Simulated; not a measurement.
**Ti: geometry relaxation (part 1 of 2)**

System: Ti (slab, 9 atoms in the cell).
Method: DFT PBE+D3(BJ), scalar-relativistic, plane waves, PAW, PAW set soft_1, no spin polarisation.

The structure derives from a Materials Project entry. The input holds or restrains some coordinates. Figures and captions count atoms from 1; the log counts them from 0 in places.

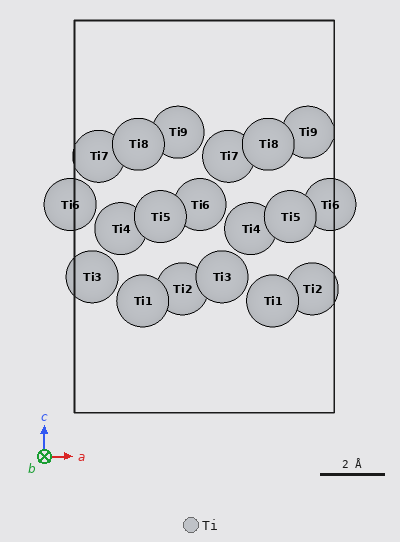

*The starting structure (spheres-only view of the 2 × 1 repeat of the cell, with the vacuum cut short, along the b axis; atoms are numbered from 1 in the order of the input).*

Input file:
```yaml
crystal:
  lattice:
    - [4.4945043382, 0.0, 0.0]
    - [-2.2472521691, 4.7862921018, 0.0]
    - [0.0, 0.0, 19.2852986379]
  atoms:
    - { symbol: Ti, position: [0.5255594, 0.0511188, 0.3629707857] }
    - { symbol: Ti, position: [0.83067128, 0.66134256, 0.3825463878] }
    - { symbol: Ti, position: [0.13578316, 0.27156632, 0.4021219898] }
    - { symbol: Ti, position: [0.35623068, 0.71246136, 0.480424398] }
    - { symbol: Ti, position: [0.66134256, 0.32268512, 0.5] }
    - { symbol: Ti, position: [0.96645444, 0.93290888, 0.519575602] }
    - { symbol: Ti, position: [0.18690196, 0.37380392, 0.5978780102] }
    - { symbol: Ti, position: [0.49201384, 0.98402768, 0.6174536122] }
    - { symbol: Ti, position: [0.79712572, 0.59425144, 0.6370292143] }
basis:
  ecutwfc: 420
kpoints:
  mp_grid: { grid: [7, 6, 1] }
hamiltonian:
  xc: pbe
  pseudopotentials: { kind: paw, paw: { folder: soft_1 } }
  dispersion: d3bj
scf:
  occupations: { method: gaussian, width: 0.1 }
output:
  forces: true
  eigenvalues: true
relax:
  adjacent_minimum: "off"
  f_tol: 0.03
  max_steps: 50
  constraints: [{ sites: [0, 1, 2, 3] }]
efield:
  axis: 3
  dipole_correction: true
  ramp_width: 0.04
```

Run on 2 threads of Intel Xeon (Granite Rapids), 32 GiB of memory available, shared host.

Run as:
```bash
dft run input.yaml --threads 2 --pin off --max-ram 6144MiB --backend cpu --events-out ev --progress --plain --runs-dir out
```

Output:
```
Warning: crystal.symmetry: narrowed to the stabiliser of the k-point mesh — unitary ops 2 → 1; excluded 1 operation that carries a point of the 7×6×1 mesh (shift [0, 0, 0]) off the mesh (the run samples exactly the mesh kpoints.mp_grid names, as under crystal.symmetry.detect: false, and its converged state has the mesh's symmetry, not the crystal's; ε∞, the Born charges and the force constants of a linear response (`dielectric:` by the response, `phonons.method: dfpt`) are averaged over those of the crystal's operations that the state keeps within a tolerance, where `mesh_tensors`, `unaveraged_element` or `gamma_mean_max_change_ev_ang2` stands beside them; a row that `dielectric.field_direction` solves alone is averaged likewise, with nothing beside; a Γ-centred mesh of equal divisions is mapped onto itself by every operation and keeps the whole group, as does a half-shifted one under kpoints.further_shifts: images)
Engine: dft, x86_64-unknown-linux-gnu
Pseudopotentials: kind: paw
Pseudopotential: Ti, paw, valence charge 12, recommended cutoff 420 eV (normal), [file]
Functional definition: PBE
  parameter kappa = 0.804
  parameter beta = 0.06672455060314922
  exchange = pbe_x(kappa = kappa, mu = beta*pi^2/3)
  correlation = pbe_c(beta = beta)
Crystal: 9 atoms, lattice volume = 414.866 Å³
Basis set: ecut = 420 eV, 8089 PW (Γ), exchange–correlation on 64×72×270 points (8 copies of the dense FFT grid, shifted against one another)
Bands: 65, of which v1, the nominal top of the filled ones, is band 54 counted from 1 (53 counted from 0)
Symmetry: 1 space group operations
k-points: 22 of 42 (time reversal used)
Non-local potential: Ti, projectors of the file, l = 0: 3, l = 1: 2, l = 2: 3, l = 3: 1
PAW form: soft (Blöchl's): semilocal exchange-correlation on the pseudo side does not see the compensation charge
PAW one-centre angular grid: Ti, 590 points (default); XC on 64 Gauss nodes
Initial density: superposition of atomic densities (neutral atoms: chi_scale 0, normalization atom)
Initial wavefunctions: pseudopotential atomic-orbital guess
Functional: x = pbe(κ = 0.804, μ = 0.2195149727645171), c = pbe(β = 0.06672455060314922)
SCF iter   1: F=—  HF=-22505.259421 eV  |F-HF|=—  |Δ(HF+E_count)|=         —  Δρ=6.26e-2  dr2=1.26e2  ethr=3.10e-3  p=0.000 e·Å  D=3.13e-14 V/Å  ΔV_dip=-0.00 eV  dr2_dipole=3.14e-9  V_vac-E_F(+/−)=8.11/8.11 eV  ⟨swp⟩=10.6  Hψ=7320  notcnv=0
efield: sawtooth ramp at fractional position 0.9800 (placed from the atoms, in the widest stretch of the axis that holds none; the zero of the levels goes with the place), width 0.0400; the density the first Hamiltonian is built on has a dipole p = 0.000 e·Å; the dipole correction subtracts the counter field D = 3.13e-14 V/Å, which shifts the + side's vacuum level by -0.00 eV against the − side's; the planar-averaged density in the ramp window peaks in size at 3.3e-7 e/Å³
preconditioner: auto → LDOS  [metal: Δε(μ)=0.009 eV  Ē_g=2.719 eV  σ=0.100 eV  W_gap=0.05  n_scr=70 (ndim 8)  ℏωp=10.9 eV  f_vac=0.523  D(μ)=15.56/eV (n_scr^D=120)  β→1.0]
SCF iter   2: F=—  HF=-22501.526384 eV  |F-HF|=—  |Δ(HF+E_count)|=    3.73e0  Δρ=5.27e-2  dr2=9.08e1  ethr=3.10e-3  p=-0.001 e·Å  D=-3.61e-4 V/Å  ΔV_dip=0.01 eV  dr2_dipole=4.65e-3  V_vac-E_F(+/−)=1.57/1.56 eV  ⟨swp⟩=9.2  Hψ=5290  notcnv=0  defer=55
SCF iter   3: F=—  HF=-22495.382375 eV  |F-HF|=—  |Δ(HF+E_count)|=    6.14e0  Δρ=1.25e-2  dr2=1.07e0  ethr=3.10e-3  p=-0.000 e·Å  D=-1.36e-4 V/Å  ΔV_dip=0.00 eV  dr2_dipole=7.26e-5  V_vac-E_F(+/−)=4.46/4.45 eV  ⟨swp⟩=7.0  Hψ=4197  notcnv=0  defer=59
SCF iter   4: F=—  HF=-22495.378250 eV  |F-HF|=—  |Δ(HF+E_count)|=   4.12e-3  Δρ=4.56e-3  dr2=2.78e-1  ethr=9.91e-4  p=-0.000 e·Å  D=-3.54e-5 V/Å  ΔV_dip=0.00 eV  dr2_dipole=4.36e-6  V_vac-E_F(+/−)=4.44/4.44 eV  ⟨swp⟩=3.7  Hψ=2166  notcnv=0  defer=61
SCF iter   5: F=—  HF=-22495.371902 eV  |F-HF|=—  |Δ(HF+E_count)|=   6.35e-3  Δρ=3.89e-3  dr2=1.36e-1  ethr=2.57e-4  p=-0.000 e·Å  D=-8.63e-7 V/Å  ΔV_dip=0.00 eV  dr2_dipole=1.02e-7  V_vac-E_F(+/−)=4.22/4.22 eV  ⟨swp⟩=2.0  Hψ=1971  notcnv=0  defer=57
SCF iter   6: F=—  HF=-22495.364475 eV  |F-HF|=—  |Δ(HF+E_count)|=   7.43e-3  Δρ=8.00e-4  dr2=5.06e-3  ethr=1.26e-4  p=0.000 e·Å  D=1.53e-5 V/Å  ΔV_dip=-0.00 eV  dr2_dipole=4.72e-8  V_vac-E_F(+/−)=4.14/4.14 eV  ⟨swp⟩=2.0  Hψ=1684  notcnv=0  defer=57
SCF iter   7: F=—  HF=-22495.365315 eV  |F-HF|=—  |Δ(HF+E_count)|=   8.40e-4  Δρ=5.00e-4  dr2=3.40e-3  ethr=4.68e-6  p=0.000 e·Å  D=1.64e-5 V/Å  ΔV_dip=-0.00 eV  dr2_dipole=2.54e-8  V_vac-E_F(+/−)=4.12/4.12 eV  ⟨swp⟩=2.8  Hψ=1896  notcnv=0  defer=57
SCF iter   8: F=—  HF=-22495.365231 eV  |F-HF|=—  |Δ(HF+E_count)|=   8.40e-5  Δρ=1.34e-4  dr2=2.21e-4  ethr=3.15e-6  p=0.000 e·Å  D=1.55e-5 V/Å  ΔV_dip=-0.00 eV  dr2_dipole=2.95e-9  V_vac-E_F(+/−)=4.09/4.09 eV  ⟨swp⟩=2.0  Hψ=1587  notcnv=0  defer=57
SCF iter   9: F=-22495.365238 eV  HF=-22495.365245 eV  |F-HF|=7.06e-6  |Δ(HF+E_count)|=   1.39e-5  Δρ=4.76e-5  dr2=1.72e-5  ethr=2.08e-8  p=0.000 e·Å  D=8.14e-6 V/Å  ΔV_dip=-0.00 eV  dr2_dipole=4.94e-9  V_vac-E_F(+/−)=4.08/4.08 eV  ⟨swp⟩=22.6  Hψ=9262  notcnv=0
SCF 1 converged in 9 iterations: F = -22495.365238 eV  dr2 = 1.72e-5
  greatest PAW one-centre occupation: 0.999 electrons in one spin orbital (limit 2), on the Ti atom at site 4 (counted from 0), in its partial waves of l = 0
relax step   1: F+E_penalty+E_count = -22495.36523810 eV  Δ(F+E_penalty+E_count) = +0.000e0 eV  max|allowed force component| = 3.959e-1 eV/Å  Δτ_max = 0.0000 Å  (9 SCF iters, dr2 threshold 2.25e-5 eV, accepted)
Initial density: handed on by an earlier stage of this run
Initial wavefunctions: those handed on with the density
iter 1 solved again at ethr=1.57e-3 eV; its pass at ethr=3.10e-3 eV (dr2=1.69e0 eV) is discarded
SCF iter   1: F=—  HF=-22495.424355 eV  |F-HF|=—  |Δ(HF+E_count)|=         —  Δρ=8.04e-3  dr2=1.28e0  ethr=1.57e-3  p=0.000 e·Å  D=8.34e-6 V/Å  ΔV_dip=-0.00 eV  dr2_dipole=3.25e-1  V_vac-E_F(+/−)=4.09/4.09 eV  ⟨swp⟩=1.1  Hψ=4744  notcnv=0  defer=14
efield: sawtooth ramp at fractional position 0.9800 (handed on by an earlier solve), width 0.0400; the density the first Hamiltonian is built on has a dipole p = 0.000 e·Å; the dipole correction subtracts the counter field D = 8.34e-6 V/Å, which shifts the + side's vacuum level by -0.00 eV against the − side's; the planar-averaged density in the ramp window peaks in size at 2.9e-6 e/Å³
preconditioner: auto → LDOS  [metal: Δε(μ)=0.010 eV  Ē_g=2.181 eV  σ=0.100 eV  W_gap=0.05  n_scr=70 (ndim 8)  ℏωp=10.9 eV  f_vac=0.544  D(μ)=15.41/eV (n_scr^D=112)  β→1.0]
SCF iter   2: F=—  HF=-22495.397462 eV  |F-HF|=—  |Δ(HF+E_count)|=   2.69e-2  Δρ=5.85e-3  dr2=3.14e-1  ethr=1.19e-3  p=0.009 e·Å  D=3.97e-3 V/Å  ΔV_dip=-0.08 eV  dr2_dipole=1.31e-2  V_vac-E_F(+/−)=4.00/4.08 eV  ⟨swp⟩=2.8  Hψ=1915  notcnv=0  defer=18
SCF iter   3: F=—  HF=-22495.375831 eV  |F-HF|=—  |Δ(HF+E_count)|=   2.16e-2  Δρ=1.72e-3  dr2=3.23e-2  ethr=2.91e-4  p=0.008 e·Å  D=3.31e-3 V/Å  ΔV_dip=-0.06 eV  dr2_dipole=1.64e-3  V_vac-E_F(+/−)=4.02/4.08 eV  ⟨swp⟩=2.0  Hψ=1949  notcnv=0  defer=26
SCF iter   4: F=—  HF=-22495.374267 eV  |F-HF|=—  |Δ(HF+E_count)|=   1.56e-3  Δρ=3.61e-4  dr2=8.51e-4  ethr=2.99e-5  p=0.008 e·Å  D=3.41e-3 V/Å  ΔV_dip=-0.07 eV  dr2_dipole=2.36e-5  V_vac-E_F(+/−)=4.01/4.08 eV  ⟨swp⟩=2.1  Hψ=1795  notcnv=0  defer=28
SCF iter   5: F=—  HF=-22495.374399 eV  |F-HF|=—  |Δ(HF+E_count)|=   1.32e-4  Δρ=1.44e-4  dr2=1.98e-4  ethr=7.88e-7  p=0.008 e·Å  D=3.38e-3 V/Å  ΔV_dip=-0.07 eV  dr2_dipole=1.18e-5  V_vac-E_F(+/−)=4.01/4.08 eV  ⟨swp⟩=3.3  Hψ=2695  notcnv=0  defer=44
SCF iter   6: F=—  HF=-22495.374464 eV  |F-HF|=—  |Δ(HF+E_count)|=   6.48e-5  Δρ=1.08e-4  dr2=9.13e-5  ethr=1.84e-7  p=0.008 e·Å  D=3.34e-3 V/Å  ΔV_dip=-0.06 eV  dr2_dipole=1.27e-8  V_vac-E_F(+/−)=4.01/4.07 eV  ⟨swp⟩=2.0  Hψ=1762  notcnv=0  defer=44
SCF iter   7: F=-22495.374471 eV  HF=-22495.374476 eV  |F-HF|=4.96e-6  |Δ(HF+E_count)|=   1.23e-5  Δρ=3.08e-5  dr2=8.64e-6  ethr=9.07e-9  p=0.008 e·Å  D=3.29e-3 V/Å  ΔV_dip=-0.06 eV  dr2_dipole=3.48e-8  V_vac-E_F(+/−)=4.01/4.07 eV  ⟨swp⟩=16.7  Hψ=6860  notcnv=0
SCF 2 converged in 7 iterations: F = -22495.374471 eV  dr2 = 8.64e-6
relax step   2: F+E_penalty+E_count = -22495.37447130 eV  Δ(F+E_penalty+E_count) = -9.233e-3 eV  max|allowed force component| = 4.338e-1 eV/Å  Δτ_max = 0.1940 Å  (7 SCF iters, dr2 threshold 9.80e-6 eV, accepted)
SCF iter   1: F=—  HF=-22495.405966 eV  |F-HF|=—  |Δ(HF+E_count)|=         —  Δρ=3.42e-3  dr2=1.75e-1  ethr=1.60e-3  p=0.008 e·Å  D=3.29e-3 V/Å  ΔV_dip=-0.06 eV  dr2_dipole=3.06e-2  V_vac-E_F(+/−)=4.00/4.06 eV  ⟨swp⟩=3.0  Hψ=2528  notcnv=0  defer=45
efield: sawtooth ramp at fractional position 0.9800 (handed on by an earlier solve), width 0.0400; the density the first Hamiltonian is built on has a dipole p = 0.008 e·Å; the dipole correction subtracts the counter field D = 3.29e-3 V/Å, which shifts the + side's vacuum level by -0.06 eV against the − side's; the planar-averaged density in the ramp window peaks in size at 3.4e-6 e/Å³
preconditioner: auto → LDOS  [metal: Δε(μ)=0.014 eV  Ē_g=2.165 eV  σ=0.100 eV  W_gap=0.08  n_scr=70 (ndim 8)  ℏωp=10.9 eV  f_vac=0.543  D(μ)=16.78/eV (n_scr^D=132)  β→1.0]
SCF iter   2: F=—  HF=-22495.400485 eV  |F-HF|=—  |Δ(HF+E_count)|=   5.48e-3  Δρ=2.35e-3  dr2=4.51e-2  ethr=1.62e-4  p=0.005 e·Å  D=2.29e-3 V/Å  ΔV_dip=-0.04 eV  dr2_dipole=2.14e-3  V_vac-E_F(+/−)=4.03/4.07 eV  ⟨swp⟩=2.1  Hψ=1964  notcnv=0  defer=43
SCF iter   3: F=—  HF=-22495.397549 eV  |F-HF|=—  |Δ(HF+E_count)|=   2.94e-3  Δρ=8.24e-4  dr2=8.14e-3  ethr=4.18e-5  p=0.004 e·Å  D=1.95e-3 V/Å  ΔV_dip=-0.04 eV  dr2_dipole=1.22e-3  V_vac-E_F(+/−)=4.03/4.07 eV  ⟨swp⟩=2.0  Hψ=1872  notcnv=0  defer=43
SCF iter   4: F=—  HF=-22495.397377 eV  |F-HF|=—  |Δ(HF+E_count)|=   1.71e-4  Δρ=2.48e-4  dr2=4.37e-4  ethr=7.54e-6  p=0.004 e·Å  D=1.62e-3 V/Å  ΔV_dip=-0.03 eV  dr2_dipole=7.06e-6  V_vac-E_F(+/−)=4.04/4.07 eV  ⟨swp⟩=2.0  Hψ=1768  notcnv=0  defer=43
SCF iter   5: F=—  HF=-22495.397341 eV  |F-HF|=—  |Δ(HF+E_count)|=   3.58e-5  Δρ=6.92e-5  dr2=4.87e-5  ethr=4.05e-7  p=0.003 e·Å  D=1.52e-3 V/Å  ΔV_dip=-0.03 eV  dr2_dipole=2.40e-6  V_vac-E_F(+/−)=4.04/4.07 eV  ⟨swp⟩=2.0  Hψ=1818  notcnv=0  defer=43
SCF iter   6: F=—  HF=-22495.397350 eV  |F-HF|=—  |Δ(HF+E_count)|=   9.22e-6  Δρ=5.18e-5  dr2=2.50e-5  ethr=1.09e-8  p=0.003 e·Å  D=1.47e-3 V/Å  ΔV_dip=-0.03 eV  dr2_dipole=9.54e-8  V_vac-E_F(+/−)=4.04/4.07 eV  ⟨swp⟩=16.3  Hψ=6240  notcnv=0
SCF iter   7: F=-22495.397352 eV  HF=-22495.397352 eV  |F-HF|=7.64e-7  |Δ(HF+E_count)|=   1.96e-6  Δρ=1.36e-5  dr2=1.42e-6  ethr=1.09e-8  p=0.003 e·Å  D=1.41e-3 V/Å  ΔV_dip=-0.03 eV  dr2_dipole=2.73e-8  V_vac-E_F(+/−)=4.04/4.07 eV  ⟨swp⟩=4.4  Hψ=5148  notcnv=0
SCF 3 converged in 7 iterations: F = -22495.397352 eV  dr2 = 1.42e-6
relax step   3: F+E_penalty+E_count = -22495.39735169 eV  Δ(F+E_penalty+E_count) = -2.288e-2 eV  max|allowed force component| = 3.751e-2 eV/Å  Δτ_max = 0.0763 Å  (7 SCF iters, dr2 threshold 1.18e-5 eV, accepted)
SCF iter   1: F=—  HF=-22495.398451 eV  |F-HF|=—  |Δ(HF+E_count)|=         —  Δρ=7.21e-4  dr2=1.16e-2  ethr=8.35e-5  p=0.003 e·Å  D=1.41e-3 V/Å  ΔV_dip=-0.03 eV  dr2_dipole=2.54e-3  V_vac-E_F(+/−)=4.04/4.07 eV  ⟨swp⟩=2.0  Hψ=2334  notcnv=0  defer=26
efield: sawtooth ramp at fractional position 0.9800 (handed on by an earlier solve), width 0.0400; the density the first Hamiltonian is built on has a dipole p = 0.003 e·Å; the dipole correction subtracts the counter field D = 1.41e-3 V/Å, which shifts the + side's vacuum level by -0.03 eV against the − side's; the planar-averaged density in the ramp window peaks in size at 3.5e-6 e/Å³
preconditioner: auto → LDOS  [metal: Δε(μ)=0.008 eV  Ē_g=2.163 eV  σ=0.100 eV  W_gap=0.04  n_scr=70 (ndim 8)  ℏωp=10.9 eV  f_vac=0.542  D(μ)=16.44/eV (n_scr^D=132)  β→1.0]
SCF iter   2: F=—  HF=-22495.398037 eV  |F-HF|=—  |Δ(HF+E_count)|=   4.14e-4  Δρ=4.22e-4  dr2=1.26e-3  ethr=1.08e-5  p=0.003 e·Å  D=1.48e-3 V/Å  ΔV_dip=-0.03 eV  dr2_dipole=1.11e-5  V_vac-E_F(+/−)=4.04/4.07 eV  ⟨swp⟩=1.3  Hψ=1666  notcnv=0  defer=23
SCF iter   3: F=—  HF=-22495.397928 eV  |F-HF|=—  |Δ(HF+E_count)|=   1.09e-4  Δρ=1.48e-4  dr2=1.62e-4  ethr=1.16e-6  p=0.004 e·Å  D=1.72e-3 V/Å  ΔV_dip=-0.03 eV  dr2_dipole=1.90e-7  V_vac-E_F(+/−)=4.04/4.07 eV  ⟨swp⟩=2.8  Hψ=2693  notcnv=0  defer=23
SCF iter   4: F=—  HF=-22495.397913 eV  |F-HF|=—  |Δ(HF+E_count)|=   1.53e-5  Δρ=2.85e-5  dr2=5.96e-6  ethr=1.50e-7  p=0.004 e·Å  D=1.82e-3 V/Å  ΔV_dip=-0.04 eV  dr2_dipole=2.59e-7  V_vac-E_F(+/−)=4.04/4.07 eV  ⟨swp⟩=2.1  Hψ=1902  notcnv=0  defer=23
SCF iter   5: F=—  HF=-22495.398021 eV  |F-HF|=—  |Δ(HF+E_count)|=   1.08e-4  Δρ=1.45e-5  dr2=2.12e-6  ethr=5.52e-9  p=0.004 e·Å  D=1.89e-3 V/Å  ΔV_dip=-0.04 eV  dr2_dipole=4.06e-8  V_vac-E_F(+/−)=4.03/4.07 eV  ⟨swp⟩=3.0  Hψ=2470  notcnv=0  defer=23
SCF iter   6: F=—  HF=-22495.398021 eV  |F-HF|=—  |Δ(HF+E_count)|=   4.91e-7  Δρ=6.07e-6  dr2=2.67e-7  ethr=1.96e-9  p=0.005 e·Å  D=1.98e-3 V/Å  ΔV_dip=-0.04 eV  dr2_dipole=7.31e-9  V_vac-E_F(+/−)=4.03/4.07 eV  ⟨swp⟩=2.0  Hψ=1731  notcnv=0  defer=23
SCF iter   7: F=-22495.398021 eV  HF=-22495.398021 eV  |F-HF|=2.29e-8  |Δ(HF+E_count)|=   2.99e-8  Δρ=2.02e-6  dr2=3.25e-8  ethr=9.26e-11  p=0.005 e·Å  D=2.02e-3 V/Å  ΔV_dip=-0.04 eV  dr2_dipole=6.21e-9  V_vac-E_F(+/−)=4.03/4.07 eV  ⟨swp⟩=13.9  Hψ=6021  notcnv=0
SCF 4 converged in 7 iterations: F = -22495.398021 eV  dr2 = 3.25e-8
relax step   4: F+E_penalty+E_count = -22495.39802118 eV  Δ(F+E_penalty+E_count) = -6.695e-4 eV  max|allowed force component| = 2.339e-2 eV/Å  Δτ_max = 0.0133 Å  (7 SCF iters, accepted)
```

Time and hardware: the PBE+D3(BJ) relaxation behind this (9 atoms in its input) took 73 s (wall time) on 2 threads of Intel Xeon 6975P-C (Granite Rapids). The machine was shared, and the program was a development build.
